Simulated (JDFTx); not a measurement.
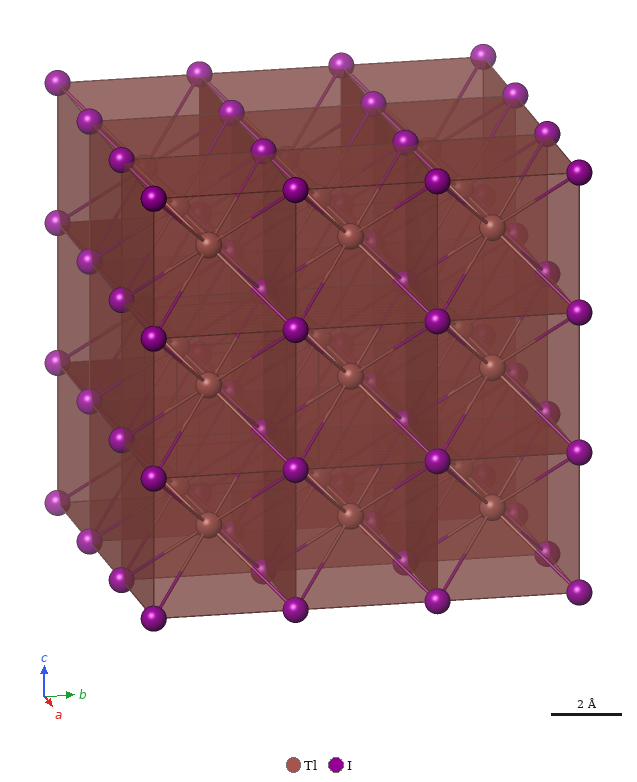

*The structure (polyhedral view of the cell of the calculation, repeated 2 × 2 × 2, seen slightly off an axis; polyhedra are completed across the faces of the cell). An atom can appear more than once, as a periodic image.*

## Run report: TlI, band-structure run

System: TlI (Pm-3m, 2 atoms in the cell).
Method: Kohn-Sham DFT of a periodic cell, r2SCAN, SG15-PBE-1.2, no spin polarisation (JDFTx 1.7.0 (patched build)).

The structure derives from an entry of the Crystallography Open Database.

The input
```
include TlI.lattice
coords-type Lattice
include TlI.ionpos

ion-species pseudo/Tl.upf
ion-species pseudo/I.upf
elec-cutoff 40 320
elec-ex-corr mgga-x-r2scan mgga-c-r2scan
elec-smearing Fermi 0.0018374661
elec-n-bands 22
electronic-minimize nIterations 30 energyDiffThreshold 1e-06
davidson-band-ratio 1.3
forces-output-coords Cartesian
include path.kpoints
symmetries none
fix-electron-density run.$VAR

dump-name bands.$VAR
dump End Ecomponents EigStats BandEigs Kpoints Forces
```

File TlI.lattice
```
lattice \
    7.9330702712     0.0000000000     0.0000000000 \
    0.0000000000     7.9330702712     0.0000000000 \
    0.0000000000     0.0000000000     7.9330702712
```

File TlI.ionpos
```
ion Tl     0.0000000000     0.0000000000     0.0000000000 1
ion I      0.5000000000     0.5000000000     0.5000000000 1
```

File path.kpoints
```
kpoint +0.0000000000 +0.0000000000 +0.0000000000 0.020000000000
kpoint +0.0000000000 +0.0833333333 +0.0000000000 0.020000000000
kpoint +0.0000000000 +0.1666666667 +0.0000000000 0.020000000000
kpoint +0.0000000000 +0.2500000000 +0.0000000000 0.020000000000
kpoint +0.0000000000 +0.3333333333 +0.0000000000 0.020000000000
kpoint +0.0000000000 +0.4166666667 +0.0000000000 0.020000000000
kpoint +0.0000000000 +0.5000000000 +0.0000000000 0.020000000000
kpoint +0.0833333333 +0.5000000000 +0.0000000000 0.020000000000
kpoint +0.1666666667 +0.5000000000 +0.0000000000 0.020000000000
kpoint +0.2500000000 +0.5000000000 +0.0000000000 0.020000000000
kpoint +0.3333333333 +0.5000000000 +0.0000000000 0.020000000000
kpoint +0.4166666667 +0.5000000000 +0.0000000000 0.020000000000
kpoint +0.5000000000 +0.5000000000 +0.0000000000 0.020000000000
kpoint +0.4444444444 +0.4444444444 +0.0000000000 0.020000000000
kpoint +0.3888888889 +0.3888888889 +0.0000000000 0.020000000000
kpoint +0.3333333333 +0.3333333333 +0.0000000000 0.020000000000
kpoint +0.2777777778 +0.2777777778 +0.0000000000 0.020000000000
kpoint +0.2222222222 +0.2222222222 +0.0000000000 0.020000000000
kpoint +0.1666666667 +0.1666666667 +0.0000000000 0.020000000000
kpoint +0.1111111111 +0.1111111111 +0.0000000000 0.020000000000
kpoint +0.0555555556 +0.0555555556 +0.0000000000 0.020000000000
kpoint +0.0000000000 +0.0000000000 +0.0000000000 0.020000000000
kpoint +0.0454545455 +0.0454545455 +0.0454545455 0.020000000000
kpoint +0.0909090909 +0.0909090909 +0.0909090909 0.020000000000
kpoint +0.1363636364 +0.1363636364 +0.1363636364 0.020000000000
kpoint +0.1818181818 +0.1818181818 +0.1818181818 0.020000000000
kpoint +0.2272727273 +0.2272727273 +0.2272727273 0.020000000000
kpoint +0.2727272727 +0.2727272727 +0.2727272727 0.020000000000
kpoint +0.3181818182 +0.3181818182 +0.3181818182 0.020000000000
kpoint +0.3636363636 +0.3636363636 +0.3636363636 0.020000000000
kpoint +0.4090909091 +0.4090909091 +0.4090909091 0.020000000000
kpoint +0.4545454545 +0.4545454545 +0.4545454545 0.020000000000
kpoint +0.5000000000 +0.5000000000 +0.5000000000 0.020000000000
kpoint +0.4500000000 +0.5000000000 +0.4500000000 0.020000000000
kpoint +0.4000000000 +0.5000000000 +0.4000000000 0.020000000000
kpoint +0.3500000000 +0.5000000000 +0.3500000000 0.020000000000
kpoint +0.3000000000 +0.5000000000 +0.3000000000 0.020000000000
kpoint +0.2500000000 +0.5000000000 +0.2500000000 0.020000000000
kpoint +0.2000000000 +0.5000000000 +0.2000000000 0.020000000000
kpoint +0.1500000000 +0.5000000000 +0.1500000000 0.020000000000
kpoint +0.1000000000 +0.5000000000 +0.1000000000 0.020000000000
kpoint +0.0500000000 +0.5000000000 +0.0500000000 0.020000000000
kpoint +0.0000000000 +0.5000000000 +0.0000000000 0.020000000000
kpoint +0.5000000000 +0.5000000000 +0.0000000000 0.020000000000
kpoint +0.5000000000 +0.5000000000 +0.0833333333 0.020000000000
kpoint +0.5000000000 +0.5000000000 +0.1666666667 0.020000000000
kpoint +0.5000000000 +0.5000000000 +0.2500000000 0.020000000000
kpoint +0.5000000000 +0.5000000000 +0.3333333333 0.020000000000
kpoint +0.5000000000 +0.5000000000 +0.4166666667 0.020000000000
kpoint +0.5000000000 +0.5000000000 +0.5000000000 0.020000000000
```

Run as:
```bash
jdftx -c 2 -i bands.in -o bands.out
```

What the program printed
```
*************** JDFTx 1.7.0 (patched build) ***************

Input parsed successfully to the following command list (including defaults):
[... the input with its defaults ...]

---------- Initializing the Grid ----------
R =
[      7.93307            0            0  ]
[            0      7.93307            0  ]
[            0            0      7.93307  ]
unit cell volume = 499.257
G =
[   0.792024          0          0  ]
[          0   0.792024          0  ]
[          0          0   0.792024  ]
Minimum fftbox size, Smin = [  64  64  64  ]
Chosen fftbox size, S = [  64  64  64  ]

---------- Initializing tighter grid for wavefunction operations ----------
R =
[      7.93307            0            0  ]
[            0      7.93307            0  ]
[            0            0      7.93307  ]
unit cell volume = 499.257
G =
[   0.792024          0          0  ]
[          0   0.792024          0  ]
[          0          0   0.792024  ]
Minimum fftbox size, Smin = [  48  48  48  ]
Chosen fftbox size, S = [  48  48  48  ]

---------- Exchange Correlation functional ----------
Initialized LibXC exchange functional 'Re-regularized SCAN exchange by Furness et al'
Initialized LibXC correlation functional 'Re-regularized SCAN correlation by Furness et al'

---------- Setting up pseudopotentials ----------
Width of ionic core gaussian charges (only for fluid interactions / plotting) set to 0

Reading pseudopotential file 'pseudo/Tl.upf':
  'Tl' pseudopotential, 'PBE' functional
  Generated using ONCVPSP code by D. R. Hamann
  13 valence electrons, 0 orbitals, 8 projectors, 602 radial grid points, with lMax = 3
  Core radius for overlap checks: 2.78 bohrs.

Reading pseudopotential file 'pseudo/I.upf':
  'I' pseudopotential, 'PBE' functional
  Generated using ONCVPSP code by D. R. Hamann
  17 valence electrons, 0 orbitals, 6 projectors, 602 radial grid points, with lMax = 2
  Core radius for overlap checks: 2.82 bohrs.

Initialized 2 species with 2 total atoms.

Folded 50 k-points by 1x1x1 to 50 k-points.

---------- Setting up k-points, bands, fillings ----------
No reducable k-points.
Computing the number of bands and number of electrons
Calculating initial fillings.
nElectrons:  30.000000   nBands: 22   nStates: 50

----- Setting up reduced wavefunction bases (one per k-point) -----
average nbasis = 6029.720 , ideal nbasis = 6032.647

---------- Setting up ewald sum ----------
Optimum gaussian width for ewald sums = 2.819549 bohr.
Real space sum over 1331 unit cells with max indices [  5  5  5  ]
Reciprocal space sum over 2197 terms with max indices [  6  6  6  ]

---------- Allocating electronic variables ----------
Reading n from file 'run.n' ... done
Reading tau from file 'run.tau' ... done
Initializing wave functions:  (No orbitals for LCAO)  bandwidth-limited random numbers

----------- Band structure minimization -------------
Minimization will be done independently for each quantum number.

---- Minimization of quantum number:     0  [ +0.0000000 +0.0000000 +0.0000000 ]  0.040000000 ----
BandDavidson: Iter:   0  Eband: +0.553026964245850
BandDavidson: Iter:   1  Eband: +0.295087838701662  dEband: -2.579391e-01
BandDavidson: Iter:   2  Eband: +0.012203922333391  dEband: -2.828839e-01
BandDavidson: Iter:   3  Eband: -0.082100203135015  dEband: -9.430413e-02
[... 769 lines of inner loops ...]
BandDavidson: Iter:  12  Eband: -0.101385692233432  dEband: -2.003472e-06
BandDavidson: Iter:  13  Eband: -0.101386573971508  dEband: -8.817381e-07
BandDavidson: Converged (dEband<1.000000e-06)
	FillingsUpdate:  mu: +0.286920471  nElectrons: 30.000000

Dumping 'bands.eigStats' ...
	eMin: -1.308417 at state 12 ( [ +0.500000 +0.500000 +0.000000 ] spin 0 )
	HOMO: +0.253113 at state 25 ( [ +0.181818 +0.181818 +0.181818 ] spin 0 )
	mu  : +0.286920
	LUMO: +0.322818 at state 49 ( [ +0.500000 +0.500000 +0.500000 ] spin 0 )
	eMax: +0.850521 at state 32 ( [ +0.500000 +0.500000 +0.500000 ] spin 0 )
	HOMO-LUMO gap: +0.069704
	Optical gap  : +0.088193 at state 42 ( [ +0.000000 +0.500000 +0.000000 ] spin 0 )
Done!
```

Key numbers

- outcome: converged
- space group (tolerance 0.01 Å): Pm-3m (221)
- electrons treated: 30
- gap on the band path: 1.90 eV
- hardware: 2 threads of Arm Neoverse V1, 24 GiB of memory available, shared host
- wall time: 2.8 min (CPU time 5.3 min)
- peak memory: 0.18 GiB

Notes

Points of doubt noted for this run: coarse mesh; metagga forces on grid. Spin–orbit coupling is left out, which matters for Tl. The k-point mesh is coarse for a cell of this size, so the results may not be converged.
